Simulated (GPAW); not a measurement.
Consider CsHF2 (I4/mcm).

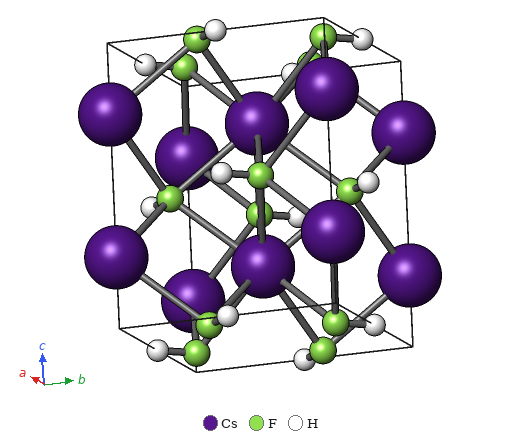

The structure (caesium purple, fluorine green, hydrogen white). Some periodic images of atoms are drawn too.

```xyz
8
Lattice="-3.0563 3.0563 3.8888 3.0563 -3.0563 3.8888 3.0563 3.0563 -3.8888" Properties=species:S:1:pos:R:3 pbc="T T T"
Cs    0.0000    0.0000    1.9444
Cs    0.0000    0.0000    5.8332
F     2.2495    0.8068    0.0000
F     0.8068    3.8631    0.0000
F     0.8068    2.2495    3.8888
F     2.2495   -0.8068    3.8888
H     3.0563    0.0000    0.0000
H     0.0000    3.0563    0.0000
```

Absorber: atom 3, with 1 H at 1.14 Å and 4 Cs at 3.08 Å (5-fold, site symmetry m2m). Method: GPAW, LDA, full core hole (charged cell), 8-atom cell with 5.8 Å between holes, 5×5×5 k points, dipole transitions, Gaussian full width 0.9 eV up to 4 eV, rising linearly to 3.5 eV at 25 eV.

Question: Predict the near-edge structure at the F K edge.

Main maxima up to 24 eV above the zero (height): 2.6 eV (1.61), 3.8 eV (1.52), 6.7 eV (2.62) and 11.1 eV (0.94). A K edge sees empty p states on the absorber. The total-energy difference plus the lowest empty eigenvalue puts the zero at 690.39 eV. One term is added: -9.89 eV, since the hole is spin-paired here and a spin-polarised one costs that much less in the free atom (computed apart). The photon energy is then 680.50 eV. The functional and the charged cell's background leave an error in such absolute values: in the free atom LDA prices this hole 4.7 eV below PBE (computed apart), and PBE is itself good to a few eV.

The F K spectrum (energy from the lowest empty level; intensity scaled to a mean of 1 over the first 20 eV; polarised curves are means over the symmetry-equivalent atoms):

```
E (eV)  isotropic  ε ⊥ c  ε ∥ c
  -2.0       0.00   0.00   0.00
  -0.5       0.00   0.00   0.00
   1.0       0.17   0.19   0.15
   2.5       1.60   1.55   1.70
   4.0       1.48   1.67   1.10
   5.5       1.20   1.28   1.04
   7.0       2.43   3.39   0.50
   8.5       1.01   1.07   0.87
  10.0       0.83   0.76   0.97
  11.5       0.92   0.76   1.23
  13.0       0.76   0.59   1.09
  14.5       0.76   0.66   0.97
  16.0       0.76   0.77   0.75
  17.5       0.70   0.72   0.67
  19.0       0.73   0.75   0.69
  20.5       0.85   0.89   0.76
  22.0       0.86   0.88   0.82
  23.5       0.90   0.87   0.97
  25.0       0.91   0.83   1.06
  26.5       0.87   0.77   1.06
  28.0       0.87   0.75   1.11
  29.5       0.86   0.75   1.08
  31.0       0.82   0.74   0.97
```

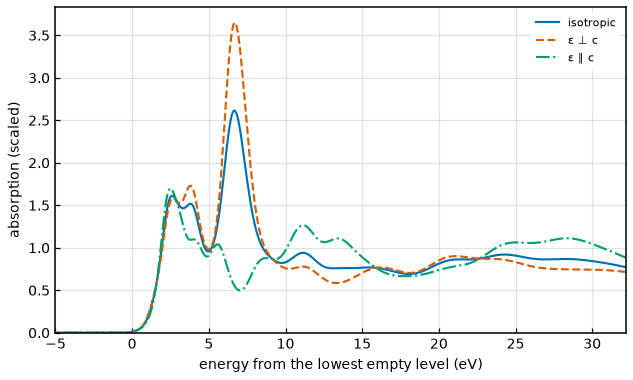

The F K edge.

The holes are only 5.8 Å apart, so the shape is probably not converged with cell size; no larger cell was run here. The mesh is coarse (0.29 Å⁻¹ between points), so small maxima may be mesh ripples. Lifetime broadening is put in by hand, and intensities beyond about 20 eV depend on it and on the partial waves. The structure is a computed Materials Project entry and may be a hypothetical form.

Wall times of the underlying runs (GPAW, LDA, CsHF2, 8 atoms, cutoff 500 eV), all on 4 MPI ranks of Intel Xeon Platinum 8488C (Sapphire Rapids), shared host:

| run | k-mesh | spectrum's k-mesh | empty bands | core hole | wall time |
| --- | --- | --- | --- | --- | --- |
| SCF | 6×6×6 | – | – | – | 28 s |
| core-level spectrum | 4×4×4 | 5×5×5 | 89 | FCH | 50 s |

[Banner, clock and machine lines of the logs are left out without a mark of their own.]

[Logs are printed without paths, hosts, clocks, repeated set-up lines and the standing remarks that a program may print on its own settings, such as how far it seeks lower states.]

[Hosts, paths, dates, database ids (printed as entryN), source tags and the programs' standing remarks are cut or masked in the printed files.]

[Lists of maxima count a maximum above −3 eV only where it reaches 4 % of the highest in the window and stands out from its surroundings by 2 % of it (1.5 % where it reaches 55 %); shoulders and weaker maxima are passed over, and of the rest the first, up to two pre-edge ones and the few strongest are named.]
